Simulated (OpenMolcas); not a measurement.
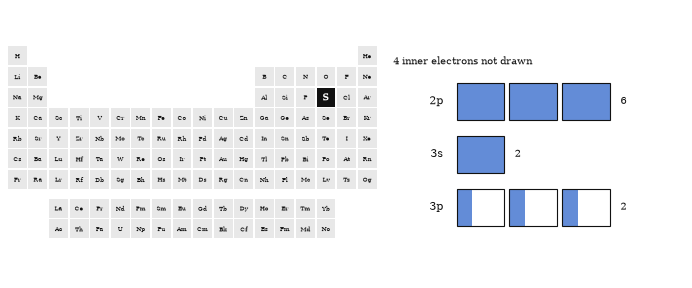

Left, the place of sulfur in the periodic table; right, the outer shells of the leading configuration of the lowest level: a box for each of the 2l + 1 orbitals, shaded by the share of the shell that is filled, with the electron count at the right.

## Multiconfigurational calculation for S²⁺

- system: S²⁺.
- method: state-averaged CASSCF, active space 2 electrons in the shell 3p, basis ANO-RCC-MB, DKH2 scalar Hamiltonian, spin-orbit coupling by RASSI with atomic mean-field integrals (OpenMolcas)

## Input
```
&GATEWAY
Coord
1

S 0.0 0.0 0.0
Basis=ANO-RCC-MB
Group=XYZ
NoMove
AngMom=0.0 0.0 0.0
AMFI
&SEWARD
&RASSCF
FileOrb=start.orb
Symmetry=1
Spin=3
nActEl=2 0 0
Inactive=3 3
Ras2=0 3
CIRoot=3 3 1
SDav=3
CIMx=300
Iter=120 100
PrWF=0.3
OrbListing=Nothing
MaxOrb=0
Atom
>>> COPY $Project.JobIph JOB001
&RASSCF
FileOrb=start.orb
Symmetry=1
Spin=1
nActEl=2 0 0
Inactive=3 3
Ras2=0 3
CIRoot=6 6 1
SDav=6
CIMx=300
Iter=120 100
PrWF=0.3
OrbListing=Nothing
MaxOrb=0
Atom
>>> COPY $Project.JobIph JOB002
&RASSI
NrOfJobIphs=2 3 6
1 2 3
1 2 3 4 5 6
IphNames
JOB001
JOB002
EJob
SpinOrbit
DIPRint=1.0
SOCoupling=1000.0
Subsets=2
MEES
Property=10
'ANGMOM' 1 'ANGMOM' 2 'ANGMOM' 3 'MLTPL  1' 1 'MLTPL  1' 2 'MLTPL  1' 3
'AMFI' 1 'AMFI' 2 'AMFI' 3 'MLTPL  2' 6
SOProperty=3
'ANGMOM' 1 'ANGMOM' 2 'ANGMOM' 3
```

The file start.orb holds starting orbitals from an earlier step. A driver script formed the levels outside the program, from RASSI's spin-orbit matrix and the active-space energies, averaged over the components of each term or state.

Command:
```bash
OMP_NUM_THREADS=1 MOLCAS_MEM=2252 MOLCAS_PROJECT=a pymolcas a.inp > a.log  # once for each step of the input, in one work folder
```

## The program's output (extracts)
```
--- SEWARD ---
Basis set label: S.ANO-RCC...3S2P.

      Electronic valence basis set:
      ------------------
      Associated Effective Charge  16.000000 au
      Associated Actual Charge     16.000000 au
      Nuclear Model: Point charge

      Shell  nPrim  nBasis  Cartesian Spherical Contaminant
         s      17       3        X
         p      12       2        X
                  Relativistic Douglas-Kroll-Hess integrals:
                    - DKH order of Hamiltonian: 2
                    - DKH order of Properties : 0
                  Atomic mean-field integrals
--- RASSCF ---
Wave function specifications:
      -----------------------------

      Number of closed shell electrons          12
      Number of electrons in active shells       2
      Max number of holes in RAS1 space          0
      Max nr of electrons in RAS3 space          0
      Number of inactive orbitals                6
      Number of active orbitals                  3
      Number of secondary orbitals               0
      Spin quantum number                      1.0
      State symmetry                             1
Orbital specifications:
      -----------------------

      Symmetry species                           1   2
                                                ag  au
      Frozen orbitals                            0   0
      Inactive orbitals                          3   3
      Active orbitals                            0   3
      RAS1 orbitals                              0   0
      RAS2 orbitals                              0   3
      RAS3 orbitals                              0   0
      Secondary orbitals                         0   0
      Deleted orbitals                           0   0
      Number of basis functions                  3   6
      Number of CSFs                             3
      Number of root(s) required                 3
      Iter CI   SX   CI       RASSCF       Energy    max ROT     max BLB   max BLB  Level Ln srch  Step   QN
          iter iter root      energy       change     param      element    value   shift minimum  type update
 Nr of preliminary CI iterations:   1
        1   1    2    0  -397.31310189    0.00E+00   3.52E-03    1   4 2 -3.23E-02*  0.00   0.00    SX    NO
        2   1    2    0  -397.31345680   -3.55E-04*  1.41E-04    1   4 2 -1.30E-03*  0.00   0.00    SX    NO
        3   1    2    0  -397.31345737   -5.72E-07*  5.64E-06    2   5 2 -5.17E-05   0.00   0.00    SX    NO
        4   1    2    0  -397.31345737   -9.09E-10   2.25E-07    3   6 2 -2.06E-06   0.00   0.00    SX    NO
      Convergence after  4 iterations
        5   1    2    0  -397.31345737   -1.48E-12   2.25E-07    1   4 2 -8.23E-08   0.00   0.00    SX    NO
      Natural orbitals and occupation numbers for root  1
      sym 2:   0.000000   1.000000   1.000000
      Natural orbitals and occupation numbers for root  2
      sym 2:   1.000000   1.000000   0.000000
      Natural orbitals and occupation numbers for root  3
      sym 2:   1.000000   0.000000   1.000000
::    RASSCF root number  1 Total energy:   -397.31345737
::    RASSCF root number  2 Total energy:   -397.31345737
::    RASSCF root number  3 Total energy:   -397.31345737
--- RASSCF ---
Wave function specifications:
      -----------------------------

      Number of closed shell electrons          12
      Number of electrons in active shells       2
      Max number of holes in RAS1 space          0
      Max nr of electrons in RAS3 space          0
      Number of inactive orbitals                6
      Number of active orbitals                  3
      Number of secondary orbitals               0
      Spin quantum number                      0.0
      State symmetry                             1
Orbital specifications:
      -----------------------

      Symmetry species                           1   2
                                                ag  au
      Frozen orbitals                            0   0
      Inactive orbitals                          3   3
      Active orbitals                            0   3
      RAS1 orbitals                              0   0
      RAS2 orbitals                              0   3
      RAS3 orbitals                              0   0
      Secondary orbitals                         0   0
      Deleted orbitals                           0   0
      Number of basis functions                  3   6
      Number of CSFs                             6
      Number of root(s) required                 6
      Iter CI   SX   CI       RASSCF       Energy    max ROT     max BLB   max BLB  Level Ln srch  Step   QN
          iter iter root      energy       change     param      element    value   shift minimum  type update
 Nr of preliminary CI iterations:   1
        1   1    2    0  -397.24749238    0.00E+00  -4.45E-04    3   5 2 -4.09E-03*  0.00   0.00    SX    NO
        2   1    2    0  -397.24749807   -5.69E-06*  1.84E-05    3   5 2 -1.69E-04*  0.00   0.00    SX    NO
        3   1    2    0  -397.24749808   -9.68E-09   7.57E-07    3   5 2 -6.95E-06   0.00   0.00    SX    NO
        4   1    2    0  -397.24749808   -1.63E-11  -3.12E-08    3   5 2 -2.87E-07   0.00   0.00    SX    NO
      Convergence after  4 iterations
        5   1    2    0  -397.24749808   -1.14E-13  -3.12E-08    3   5 2 -1.18E-08   0.00   0.00    SX    NO
      Natural orbitals and occupation numbers for root  1
      sym 2:   0.009332   0.899072   1.091596
      Natural orbitals and occupation numbers for root  2
      sym 2:   0.147320   1.288338   0.564342
      Natural orbitals and occupation numbers for root  3
      sym 2:   0.027102   1.149394   0.823504
::    RASSCF root number  1 Total energy:   -397.26068880
::    RASSCF root number  2 Total energy:   -397.26068880
::    RASSCF root number  3 Total energy:   -397.26068880
::    RASSCF root number  4 Total energy:   -397.26068880
::    RASSCF root number  5 Total energy:   -397.26068880
::    RASSCF root number  6 Total energy:   -397.18154449
--- RASSI ---
SPIN-FREE ENERGIES:
  (Shifted by EMIN (a.u.) =       -397.3134573744)

 SF State       Relative EMIN(au)   Rel lowest level(eV)    D:o, cm**(-1)      L_eff

     1             0.0000000000        0.0000000000              0.0000         1.0
     2             0.0000000000        0.0000000000              0.0000         1.0
     3             0.0000000000        0.0000000000              0.0000         1.0
     4             0.0527685779        1.4359061562          11581.3642         2.0
     5             0.0527685779        1.4359061562          11581.3642         2.0
     6             0.0527685779        1.4359061562          11581.3642         2.0
     7             0.0527685779        1.4359061562          11581.3642         2.0
     8             0.0527685779        1.4359061562          11581.3642         2.0
     9             0.1319128796        3.5895323179          28951.5306         0.0
     Dipole printing threshold changed to   1.00000000E+00
Eigenvalues of complex Hamiltonian:
   -----------------------------------
  (Shifted by EMIN (a.u.) =       -397.3134573744)

 SO State       Relative EMIN(au)   Rel lowest level(eV)    D:o, cm**(-1)     J-value

     1            -0.0016576778        0.0000000000              0.0000        -0.0
     2            -0.0008091572        0.0230894227            186.2288         0.6
     3            -0.0008091572        0.0230894227            186.2288         1.0
     4            -0.0008091572        0.0230894227            186.2288         0.6
     5             0.0007838719        0.0664379525            535.8582         1.1
     6             0.0007838719        0.0664379525            535.8582         1.8
     7             0.0007838719        0.0664379525            535.8582         1.3
     8             0.0007838719        0.0664379525            535.8582         1.8
     9             0.0007838719        0.0664379525            535.8582         1.7
    10             0.0527938633        1.4817019161          11950.7319         1.3
    11             0.0527938633        1.4817019161          11950.7319         1.8
    12             0.0527938633        1.4817019161          11950.7319         1.5
    13             0.0527938633        1.4817019161          11950.7319         1.3
    14             0.0527938633        1.4817019161          11950.7319         1.8
    15             0.1319522430        3.6357111633          29323.9881         0.0
Weights of the five most important spin-orbit-free states for each spin-orbit state.

 SO State  Total energy (au)           Spin-free states, spin, and weights
 -------------------------------------------------------------------------------------------------------
    1        -0.001658       2 1.0  0.3332    1 1.0  0.3332    3 1.0  0.3332    9 0.0  0.0003    8 0.0  0.0000
    2        -0.000809       3 1.0  0.4964    2 1.0  0.4927    1 1.0  0.0108    9 0.0  0.0000    6 0.0  0.0000
    3        -0.000809       3 1.0  0.4918    1 1.0  0.4914    2 1.0  0.0168    4 0.0  0.0000    9 0.0  0.0000
    4        -0.000809       1 1.0  0.4977    2 1.0  0.4905    3 1.0  0.0118    9 0.0  0.0000    8 0.0  0.0000
    5         0.000784       3 1.0  0.5647    1 1.0  0.3774    2 1.0  0.0574    5 0.0  0.0002    6 0.0  0.0002
    6         0.000784       3 1.0  0.4997    2 1.0  0.4926    1 1.0  0.0072    4 0.0  0.0003    7 0.0  0.0002
    7         0.000784       3 1.0  0.5949    1 1.0  0.2505    2 1.0  0.1541    6 0.0  0.0002    5 0.0  0.0002
    8         0.000784       1 1.0  0.5000    2 1.0  0.4995    7 0.0  0.0002    4 0.0  0.0002    5 0.0  0.0001
    9         0.000784       1 1.0  0.5307    2 1.0  0.4623    3 1.0  0.0065    8 0.0  0.0004    5 0.0  0.0001
   10         0.052794       8 0.0  0.9995    1 1.0  0.0003    2 1.0  0.0001    3 1.0  0.0001    5 0.0  0.0000
   11         0.052794       7 0.0  0.9995    2 1.0  0.0002    3 1.0  0.0001    1 1.0  0.0001    5 0.0  0.0000
   12         0.052794       6 0.0  0.9995    3 1.0  0.0002    2 1.0  0.0002    1 1.0  0.0001    8 0.0  0.0000
```

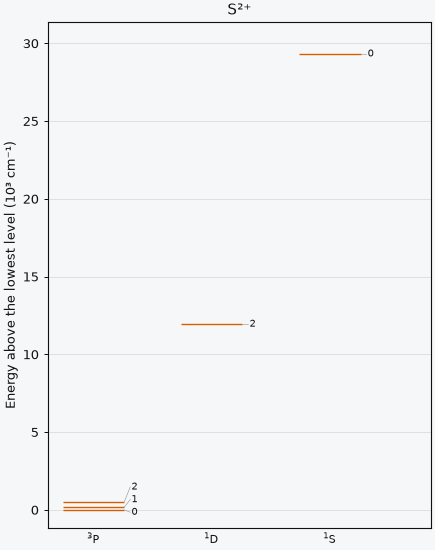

Level diagram of S²⁺. The lowest level is 3p² ³P₀. The first excited level, 3p² ³P₁, lies at 186 cm⁻¹. The ground term spreads over 536 cm⁻¹ in the order J = 0, 1, 2, a normal multiplet. All levels drawn have even parity, so no electric dipole line joins them. The leading LS term holds 100 % of a level on average. Spin-orbit coupling puts the ground level 364 cm⁻¹ below the lowest spin-free term.

| Configuration | Level | E (cm⁻¹) |
| --- | --- | --- |
| 3p² | ³P₀ | 0 |
| 3p² | ³P₁ | 186 |
| 3p² | ³P₂ | 536 |
| 3p² | ¹D₂ | 11,950 |
| 3p² | ¹S₀ | 29,320 |

## Key numbers

- outcome: converged
- lowest level: 3p² ³P₀
- first excited level: 3p² ³P₁, 186 cm⁻¹ (measured: 299)
- energy of the lowest spin-free term: −397.31346 hartree
- energy of the lowest spin-orbit level: −397.31512 hartree
- largest spread among components of a term: 0.0 cm⁻¹
- hardware: 1 CPU thread, shared host
- wall time: 2.1 s

## Notes

Without dynamic correlation the splittings between terms come out too large, often by 20 to 50 %. To bear in mind: closed s shell leaves the highest p terms too high; only configurations of the active space are included.
